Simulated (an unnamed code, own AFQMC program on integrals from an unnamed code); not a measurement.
# Si₂ (singlet): AFQMC on the coupled-cluster ladder, cc-pVTZ

How near does AFQMC come to the top of the ladder for Si₂ (singlet)?

Program: unnamed code, Gaussian basis, and an in-house AFQMC program on its integrals; all values are calculated. Level of theory: cc-pVTZ, frozen cores. These are calculated values, not measurements.

To be run: PBE (unrestricted); r2SCAN (unrestricted); PBE0 (unrestricted); B3LYP (unrestricted); wB97M-V (unrestricted); B2PLYP (unrestricted); CCSD(T) on RHF; CCSDT(Q) on RHF; CCSD(T) on RHF; CCSD(T) on RHF; Phaseless AFQMC, CISD trial on RHF; Phaseless AFQMC, single-determinant trial on RHF; UHF; CCSD(T) on UHF; CCSDT(Q) on UHF; Phaseless AFQMC, CISD trial on UHF.

3 further runs of the same task are left out: 3 that didn't finish.

## Step 1: The system

The geometry is a PBE0/def2-TZVP stationary point (not a proven minimum).

2 atoms, charge 0, spin multiplicity 1.

Atoms are counted from 1 here; the program's logs count them from 0.

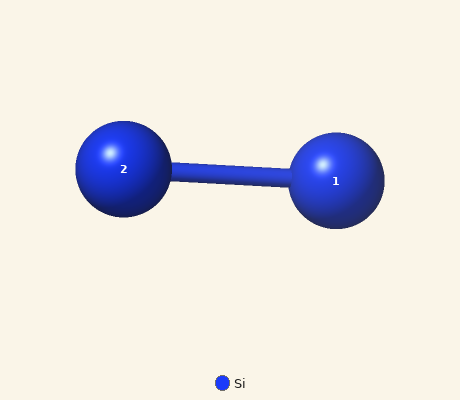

The structure; silicon blue; atoms are numbered from 1 in the order of the file.

## Step 2: PBE (unrestricted)

File in.yaml:

```yaml
crystal:
  periodic: [false, false, false]
  atoms:
    - {symbol: Si, position_ang: [0.000000, 0.000000, 0.000000]}
    - {symbol: Si, position_ang: [0.000000, 0.000000, 2.286080]}
basis:
  gaussian: {orbitals: cc-pVTZ}
magnetization: {spin_polarized: true, initial_magnetization: 0}
hamiltonian: {xc: {name: PBE}}
output: {orbitals: {seedname: orbitals}}
```

Started as:

```
$ dft run in.yaml --threads 1 --pin off --events-out ev --progress --plain --max-ram 1843MiB
```

Log:

```text
Functional definition: PBE
  name "PBE"
  cite "Perdew, Burke & Ernzerhof, Phys. Rev. Lett. 77, 3865 (1996) doi:10.1103/PhysRevLett.77.3865"
  parent pbe
  parameter kappa = 0.804
  parameter beta = 0.06672455060314922
  exchange = pbe_x(kappa = kappa, mu = beta*pi^2/3)
  correlation = pbe_c(beta = beta)
550 factors; their error is unknown
mean field evaluation 1: about -15742.7227 eV, gradient 7.2e0 eV
mean field evaluation 2: about -15742.7991 eV, gradient 6.9e0 eV
mean field evaluation 4: about -15743.1461 eV, gradient 2.7e0 eV
mean field evaluation 8: about -15743.1249 eV, gradient 3.1e0 eV
mean field evaluation 16: about -15743.2779 eV, gradient 7.4e-1 eV
mean field evaluation 32: about -15743.8355 eV, gradient 5.1e-6 eV
mean field evaluation 64: about -15742.7227 eV, gradient 7.2e0 eV
mean field evaluation 96: about -15743.1659 eV, gradient 8.0e-5 eV
mean field evaluation 128: about -15743.7318 eV, gradient 3.7e-1 eV
mean field evaluation 160: about -15743.4803 eV, gradient 1.2e0 eV
mean field evaluation 192: about -15743.8350 eV, gradient 1.6e-1 eV
mean field -15743.83549747 eV, -578.5752829769 hartree, gradient 1.2e-6 eV, S^2 1.009000; 17 other end points of the search recorded, 0 dependent functions left out
reference -15743.83552080 eV, -578.5752838345 hartree; 14, 14 occupied and 54, 54 virtual orbitals, 550 factors
Total energy: -15743.83552080 eV, -578.5752838345 hartree
```

It took 17 s on 1 thread of Arm Neoverse V1, shared host.

From the report: ⟨S²⟩ of the determinant 1.009 (pure singlet: 0.00). The determinant is far from a pure spin state, so its energy mixes those of several spin states (harmless only where they are near-degenerate, as at dissociation).

## Step 3: r2SCAN (unrestricted)

Edit in.yaml of step 2 so:

```diff
@@ -8,3 +8,2 @@
 magnetization: {spin_polarized: true, initial_magnetization: 0}
-hamiltonian: {xc: {name: PBE}}
-output: {orbitals: {seedname: orbitals}}
+hamiltonian: {xc: {name: r2SCAN}}
```

The command is unchanged.

Log (excerpt; [...] marks lines left out):

```text
Functional definition: r2SCAN
  name "r2SCAN"
  cite "Furness, Kaplan, Ning, Perdew & Sun, J. Phys. Chem. Lett. 11, 8208 (2020) doi:10.1021/acs.jpclett.0c02405"
  cite "Furness, Kaplan, Ning, Perdew & Sun, J. Phys. Chem. Lett. 11, 9248 (2020) doi:10.1021/acs.jpclett.0c03077"
  parent r2scan
[...]
550 factors; their error is unknown
[...]
mean field -15750.28726329 eV, -578.8123809977 hartree, gradient 1.8e-6 eV, S^2 1.018747; 11 other end points of the search recorded, 0 dependent functions left out
reference -15750.28727272 eV, -578.8123813444 hartree; 14, 14 occupied and 54, 54 virtual orbitals, 550 factors
Total energy: -15750.28727272 eV, -578.8123813444 hartree
```

Wall time 39 s (1 thread of Arm Neoverse V1, shared host).

From the report: ⟨S²⟩ of the determinant 1.019 (pure singlet: 0.00). The determinant is far from a pure spin state, so its energy mixes those of several spin states (harmless only where they are near-degenerate, as at dissociation).

## Step 4: PBE0 (unrestricted)

Edit in.yaml of step 3 so:

```diff
@@ -8,2 +8,3 @@
 magnetization: {spin_polarized: true, initial_magnetization: 0}
-hamiltonian: {xc: {name: r2SCAN}}
+hamiltonian: {xc: {name: PBE0}}
+output: {orbitals: {seedname: orbitals}}
```

The command is unchanged.

Log (excerpt; [...] marks lines left out):

```text
Functional definition: PBE0
  name "PBE0"
  cite "Adamo & Barone, J. Chem. Phys. 110, 6158 (1999) doi:10.1063/1.478522"
  cite "Perdew, Burke & Ernzerhof, Phys. Rev. Lett. 77, 3865 (1996) doi:10.1103/PhysRevLett.77.3865"
  parent pbe
[...]
568 factors; their error is unknown
[...]
mean field -15745.12644975 eV, -578.6227245982 hartree, gradient 3.1e-6 eV, S^2 1.010804; 11 other end points of the search recorded, 0 dependent functions left out
reference -15745.12646727 eV, -578.6227252423 hartree; 14, 14 occupied and 54, 54 virtual orbitals, 568 factors
Total energy: -15745.12646727 eV, -578.6227252423 hartree
```

Wall time 14 s (1 thread of Arm Neoverse V1, shared host).

From the report: ⟨S²⟩ of the determinant 1.011 (pure singlet: 0.00). The determinant is far from a pure spin state, so its energy mixes those of several spin states (harmless only where they are near-degenerate, as at dissociation).

## Step 5: B3LYP (unrestricted)

Edit in.yaml of step 4 so:

```diff
@@ -8,3 +8,2 @@
 magnetization: {spin_polarized: true, initial_magnetization: 0}
-hamiltonian: {xc: {name: PBE0}}
-output: {orbitals: {seedname: orbitals}}
+hamiltonian: {xc: {name: B3LYP}}
```

Same command.

Log (excerpt; [...] marks lines left out):

```text
Functional definition: B3LYP
  name "B3LYP"
  cite "Stephens, Devlin, Chabalowski & Frisch, J. Phys. Chem. 98, 11623 (1994) doi:10.1021/j100096a001"
  cite "Becke, Phys. Rev. A 38, 3098 (1988) doi:10.1103/PhysRevA.38.3098"
  cite "Lee, Yang & Parr, Phys. Rev. B 37, 785 (1988) doi:10.1103/PhysRevB.37.785"
  cite "Vosko, Wilk & Nusair, Can. J. Phys. 58, 1200 (1980) doi:10.1139/p80-159"
[...]
568 factors; their error is unknown
[...]
mean field -15752.82449445 eV, -578.9056225231 hartree, gradient 1.5e-6 eV, S^2 1.007215; 12 other end points of the search recorded, 0 dependent functions left out
reference -15752.82466059 eV, -578.9056286285 hartree; 14, 14 occupied and 54, 54 virtual orbitals, 568 factors
Total energy: -15752.82466059 eV, -578.9056286285 hartree
```

It took 14 s on 1 thread of Arm Neoverse V1, shared host.

From the report: ⟨S²⟩ of the determinant 1.007 (pure singlet: 0.00). The determinant is far from a pure spin state, so its energy mixes those of several spin states (harmless only where they are near-degenerate, as at dissociation).

## Step 6: wB97M-V (unrestricted)

Edit in.yaml of step 5 so:

```diff
@@ -8,2 +8,3 @@
 magnetization: {spin_polarized: true, initial_magnetization: 0}
-hamiltonian: {xc: {name: B3LYP}}
+hamiltonian: {xc: {name: wB97M-V}}
+output: {orbitals: {seedname: orbitals}}
```

Launched as before.

Log (excerpt; [...] marks lines left out):

```text
Functional definition: wB97M-V
  name "wB97M-V"
  cite "Mardirossian & Head-Gordon, J. Chem. Phys. 144, 214110 (2016) doi:10.1063/1.4952647"
  cite "Becke, J. Chem. Phys. 107, 8554 (1997) doi:10.1063/1.475007"
  cite "Vydrov & Van Voorhis, J. Chem. Phys. 133, 244103 (2010) doi:10.1063/1.3521275"
  # Of w^i u^j: cxij and so on, Table III.
[...]
  gx(w, u) = 1 - cx + cx01*u + cx10*w
  gss(w, u) = css00 + css04*u^4 + css10*w + css20*w^2 + css43*w^4*u^3
  gos(w, u) = cos00 + cos10*w + (cos20 + cos21*u)*w^2 + (cos60 + cos61*u)*w^6
[...]
      + integral(e_c_pw_mod_opposite_spin*gos(b97_w_opposite, b97_u_opposite)) + vv10(b, c)
568 factors; their error is unknown
104 factors; integrals over basis functions are off by at most 1.3e-4 eV
[...]
mean field -15750.68656846 eV, -578.8270551921 hartree, gradient 7.1e-6 eV, S^2 1.002497; 8 other end points of the search recorded, 0 dependent functions left out
reference -15750.68659651 eV, -578.8270562228 hartree; 14, 14 occupied and 54, 54 virtual orbitals, 568 factors
Total energy: -15750.68659651 eV, -578.8270562228 hartree
```

It took 37 s on 1 thread of Arm Neoverse V1, shared host.

From the report: ⟨S²⟩ of the determinant 1.002 (pure singlet: 0.00). The determinant is far from a pure spin state, so its energy mixes those of several spin states (harmless only where they are near-degenerate, as at dissociation).

## Step 7: B2PLYP (unrestricted)

Edit in.yaml of step 6 so:

```diff
@@ -8,3 +8,3 @@
 magnetization: {spin_polarized: true, initial_magnetization: 0}
-hamiltonian: {xc: {name: wB97M-V}}
-output: {orbitals: {seedname: orbitals}}
+hamiltonian: {xc: {name: B2PLYP}}
+correlation: {electrons: outside_noble_gas}
```

Same command.

Log (excerpt; [...] marks lines left out):

```text
Functional definition: B2PLYP
  name "B2PLYP"
  cite "Grimme, J. Chem. Phys. 124, 034108 (2006) doi:10.1063/1.2148954"
  cite "Becke, Phys. Rev. A 38, 3098 (1988) doi:10.1103/PhysRevA.38.3098"
  cite "Lee, Yang & Parr, Phys. Rev. B 37, 785 (1988) doi:10.1103/PhysRevB.37.785"
[...]
419 factors; integrals over basis functions are off by at most 1.0e-3 eV
[...]
mean field -15743.69333847 eV, -578.5700587302 hartree, gradient 2.7e-6 eV, S^2 1.011695; 12 other end points of the search recorded, 0 dependent functions left out
10 core orbitals not correlated: weight in the atoms' cores, before any rotation towards them, 1.000 or more for the frozen orbitals, at most 0.000 for the correlated occupied ones
reference -15743.69344505 eV, -578.5700626468 hartree; 4, 4 occupied and 54, 54 virtual orbitals, 419 factors
second order -5.68470133 eV of doubles, -0.00000000 eV of singles
Total energy: -15745.22831441 eV, -578.6264680554 hartree
```

Wall time 12 s (1 thread of Arm Neoverse V1, shared host).

From the report: ⟨S²⟩ of the determinant 1.012 (pure singlet: 0.00). The determinant is far from a pure spin state, so its energy mixes those of several spin states (harmless only where they are near-degenerate, as at dissociation).

## Step 8: CCSD(T) on RHF

File in.yaml:

```yaml
crystal:
  periodic: [false, false, false]
  atoms:
    - {symbol: Si, position_ang: [0.000000, 0.000000, 0.000000]}
    - {symbol: Si, position_ang: [0.000000, 0.000000, 2.286080]}
basis:
  gaussian: {orbitals: cc-pVTZ}
magnetization: {spin_polarized: false}
correlation: {method: ccsd_t, electrons: outside_noble_gas, hamiltonian_folder: ham}
```

Same command.

Log (excerpt; [...] marks lines left out):

```text
Functional definition: HF
  name "HF"
  cite "Fock, Z. Phys. 61, 126 (1930) doi:10.1007/BF01340294"
  parent pbe
[...]
419 factors; integrals over basis functions are off by at most 1.0e-3 eV
[...]
mean field -15720.93931615 eV, -577.7338638332 hartree, gradient 8.6e-7 eV, S^2 0.000000; 9 other end points of the search recorded, 0 dependent functions left out; unrestricted orbitals would lower it
determinant -15720.93931615 eV, -577.7338638332 hartree, with singles and doubles -15726.72863122 eV, -577.9466172377 hartree
determinant -15719.33183084 eV, -577.6747898375 hartree, with singles and doubles -15726.07431340 eV, -577.9225715014 hartree
10 core orbitals not correlated: weight in the atoms' cores, before any rotation towards them, 1.000 or more for the frozen orbitals, at most 0.000 for the correlated occupied ones
reference -15720.93931615 eV, -577.7338638332 hartree; 4, 4 occupied and 54, 54 virtual orbitals, 419 factors
second order -4.73192868 eV of doubles, -0.00000000 eV of singles
cycle   1  -5.68785674 eV  change   -1.5e-1 eV  update   2.1e-2
[...]
cycle  11  -5.70168699 eV  change    4.8e-6 eV  update   7.8e-6
perturbative correction -0.35763016 eV, -0.0131426661 hartree
Total energy: -15726.99863331 eV, -577.9565396314 hartree
```

Wall time 1.6 s (1 thread of Arm Neoverse V1, shared host).

From the report: correlation -6.0593 eV; T1 0.020; largest double amplitude 0.16.

This run also writes the integrals to the folder ham.

## Step 9: CCSDT(Q) on RHF

Edit in.yaml of step 8 so:

```diff
@@ -8,2 +8,2 @@
 magnetization: {spin_polarized: false}
-correlation: {method: ccsd_t, electrons: outside_noble_gas, hamiltonian_folder: ham}
+correlation: {method: ccsdt_q, electrons: outside_noble_gas}
```

The command is unchanged.

Log (excerpt; [...] marks lines left out):

```text
Functional definition: HF
  name "HF"
  cite "Fock, Z. Phys. 61, 126 (1930) doi:10.1007/BF01340294"
  parent pbe
[...]
777 factors; integrals over basis functions are off by at most 1.8e-7 eV
[...]
mean field -15720.93931382 eV, -577.7338637474 hartree, gradient 1.6e-6 eV, S^2 0.000000; 9 other end points of the search recorded, 0 dependent functions left out; unrestricted orbitals would lower it
[...]
determinant -15720.93931382 eV, -577.7338637474 hartree, with singles and doubles -15726.72864839 eV, -577.9466178689 hartree
determinant -15719.33184452 eV, -577.6747903403 hartree, with singles and doubles -15726.07433324 eV, -577.9225722307 hartree
10 core orbitals not correlated: weight in the atoms' cores, before any rotation towards them, 1.000 or more for the frozen orbitals, at most 0.000 for the correlated occupied ones
reference -15720.93931382 eV, -577.7338637474 hartree; 4, 4 occupied and 54, 54 virtual orbitals, 777 factors
second order -4.73195901 eV of doubles, -0.00000000 eV of singles
cycle   1  -5.31913206 eV  change   -5.9e-1 eV  update   1.1e-1
[...]
cycle  32  -6.13132516 eV  change   -1.4e-7 eV  update   2.4e-7
perturbative correction -0.07442771 eV, -0.0027351680 hartree
Total energy: -15727.14506669 eV, -577.9619209590 hartree
```

Wall time 21 s (1 thread of Arm Neoverse V1, shared host); peak memory 0.33 GiB.

From the report: correlation -6.2058 eV; T1 0.020; largest double amplitude 0.38.

## Step 10: CCSD(T) on RHF

Edit in.yaml of step 9 so:

```diff
@@ -6,4 +6,4 @@
 basis:
-  gaussian: {orbitals: cc-pVTZ}
+  gaussian: {orbitals: def2-TZVPP}
 magnetization: {spin_polarized: false}
-correlation: {method: ccsdt_q, electrons: outside_noble_gas}
+correlation: {method: ccsd_t, electrons: outside_noble_gas}
```

Launched as before.

Log (excerpt; [...] marks lines left out):

```text
Functional definition: HF
  name "HF"
  cite "Fock, Z. Phys. 61, 126 (1930) doi:10.1007/BF01340294"
  parent pbe
[...]
501 factors; integrals over basis functions are off by at most 9.3e-4 eV
[...]
mean field -15720.66044807 eV, -577.7236156202 hartree, gradient 2.2e-6 eV, S^2 0.000000; 9 other end points of the search recorded, 0 dependent functions left out; unrestricted orbitals would lower it
determinant -15720.66044807 eV, -577.7236156202 hartree, with singles and doubles -15726.45644639 eV, -577.9366146297 hartree
determinant -15719.05362975 eV, -577.6645661362 hartree, with singles and doubles -15725.79697699 eV, -577.9123795763 hartree
10 core orbitals not correlated: weight in the atoms' cores, before any rotation towards them, 1.000 or more for the frozen orbitals, at most 0.000 for the correlated occupied ones
reference -15720.66044807 eV, -577.7236156202 hartree; 4, 4 occupied and 70, 70 virtual orbitals, 501 factors
second order -4.73330242 eV of doubles, -0.00000000 eV of singles
cycle   1  -5.69009500 eV  change   -1.5e-1 eV  update   2.3e-2
[...]
cycle  11  -5.70889043 eV  change    3.2e-6 eV  update   7.9e-6
perturbative correction -0.35923032 eV, -0.0132014709 hartree
Total energy: -15726.72856883 eV, -577.9466149449 hartree
```

It took 2.5 s on 1 thread of Arm Neoverse V1, shared host.

From the report: correlation -6.0681 eV; T1 0.020; largest double amplitude 0.15.

## Step 11: CCSD(T) on RHF

Edit in.yaml of step 10 so:

```diff
@@ -6,3 +6,3 @@
 basis:
-  gaussian: {orbitals: def2-TZVPP}
+  gaussian: {orbitals: "def2-QZVPP.json"}
 magnetization: {spin_polarized: false}
```

The command is unchanged.

Log (excerpt; [...] marks lines left out):

```text
Functional definition: HF
  name "HF"
  cite "Fock, Z. Phys. 61, 126 (1930) doi:10.1007/BF01340294"
  parent pbe
[...]
829 factors; integrals over basis functions are off by at most 7.4e-4 eV
[...]
mean field -15721.11387649 eV, -577.7402788073 hartree, gradient 1.6e-6 eV, S^2 0.000000; 9 other end points of the search recorded, 0 dependent functions left out; unrestricted orbitals would lower it
determinant -15721.11387649 eV, -577.7402788073 hartree, with singles and doubles -15727.26637468 eV, -577.9663789455 hartree
determinant -15719.48429612 eV, -577.6803928331 hartree, with singles and doubles -15726.54794556 eV, -577.9399771624 hartree
10 core orbitals not correlated: weight in the atoms' cores, before any rotation towards them, 1.000 or more for the frozen orbitals, at most 0.000 for the correlated occupied ones
reference -15721.11387649 eV, -577.7402788073 hartree; 4, 4 occupied and 126, 126 virtual orbitals, 829 factors
second order -5.09748384 eV of doubles, -0.00000000 eV of singles
cycle   1  -5.92001542 eV  change   -2.4e-1 eV  update   3.1e-2
[...]
cycle  11  -5.95394342 eV  change    1.1e-6 eV  update   8.0e-6
perturbative correction -0.39383668 eV, -0.0144732312 hartree
Total energy: -15727.46165660 eV, -577.9735554235 hartree
```

It took 11 s on 1 thread of Arm Neoverse V1, shared host; peak memory 0.53 GiB.

From the report: correlation -6.3478 eV; T1 0.020; largest double amplitude 0.14.

## Step 12: Phaseless AFQMC, CISD trial on RHF

It reads the integrals that the CCSD(T) run on this determinant wrote.

Started as:

```
$ afqmc ham --method phaseless --trial cisd --walkers 60 --populations 1 --least-time 40 --time-step 0.005 --steps-per-block 50 --equilibration-blocks 28 --max-blocks 300 --target-error 0.00034 --factor-cut 1e-05 --seed 6699 --release-times 0.24,0.51,0.99,1.62,2.4 --release-step 0.03 --release-every 4 --taylor-order 6
```

Log:

```text
orbitals 58  electrons 4 4  factors 399 of 419
reference energy -577.73386383 Eh
CCSD correlation -0.20953296 Eh in 14 cycles, weight of the determinant in the CISD state 0.8149
energy of the start -577.943397 Eh
 block  time / (1/Eh)  mean weight  energy / Eh
     1     0.250  0.9997  -577.940426
     2     0.500  0.9978  -577.940800
     3     0.750  1.0012  -577.940939
     4     1.000  0.9979  -577.943361
     5     1.250  0.9987  -577.945991
     6     1.500  0.9997  -577.947491
     7     1.750  1.0015  -577.947232
     8     2.000  1.0000  -577.950707
     9     2.250  1.0006  -577.952745
    10     2.500  0.9995  -577.953610
    17     4.250  1.0012  -577.957168
    25     6.250  1.0007  -577.946976
    33     8.250  1.0008  -577.956368
    41    10.250  1.0016  -577.957486
    49    12.250  1.0029  -577.976206
    57    14.250  1.0005  -577.950092
    65    16.250  1.0016  -577.956508
    73    18.250  1.0004  -577.953887
    81    20.250  0.9992  -577.946807
    89    22.250  1.0011  -577.952199
    97    24.250  1.0043  -577.963725
   105    26.250  0.9989  -577.959093
   113    28.250  0.9996  -577.964577
   121    30.250  1.0011  -577.962383
   129    32.250  0.9998  -577.954103
   137    34.250  0.9989  -577.962477
   145    36.250  1.0011  -577.953732
   153    38.250  0.9992  -577.963441
   161    40.250  1.0023  -577.958834
   169    42.250  1.0001  -577.942430
   177    44.250  1.0004  -577.962776
   185    46.250  1.0001  -577.960923
   193    48.250  1.0013  -577.964335
   201    50.250  0.9982  -577.960833
   209    52.250  1.0010  -577.963483
   217    54.250  0.9989  -577.957202
   225    56.250  1.0016  -577.954933
   233    58.250  1.0010  -577.952744
   241    60.250  1.0012  -577.963812
   249    62.250  1.0000  -577.953120
   257    64.250  1.0003  -577.976630
   265    66.250  0.9987  -577.957160
   273    68.250  1.0025  -577.953492
   281    70.250  0.9999  -577.953964
   289    72.250  1.0006  -577.948752
   297    74.250  1.0006  -577.961424
   305    76.250  0.9897  -577.958403
   313    78.250  0.9986  -577.955029
   321    80.250  0.9993  -577.956683
blocks merged  error / Eh  count
     1  0.000504  300
     2  0.000638  150
     4  0.000765  75
     8  0.000944  37
    16  0.001104  18
    32  0.001411  9
released: time / (1/Eh)  energy / Eh  error  mean overlap
  0.24  -577.961765  0.001890  0.9897
  0.51  -577.961281  0.001352  0.9868
  0.99  -577.961744  0.001394  0.9824
  1.62  -577.960792  0.001353  1.0016
  2.40  -577.962296  0.001628  1.0004
energy -577.957861 +/- 0.001104 Eh
```

Energy -15727.0346 ± 0.0300 eV. The run doesn't count as converged. Caveats: constraint bias not in the error; error above the target. The error still grows with block length (0.0257 to 0.0384 eV), so the bar may be too small.

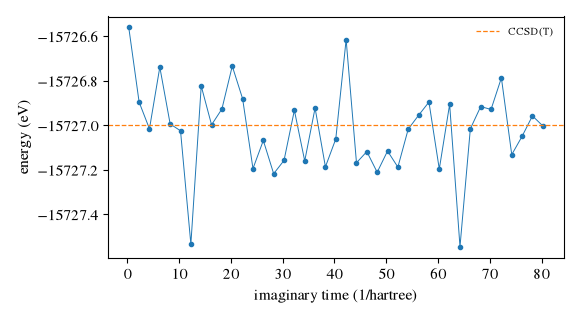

Block energies along the walk.

[end of part 1 of 2]
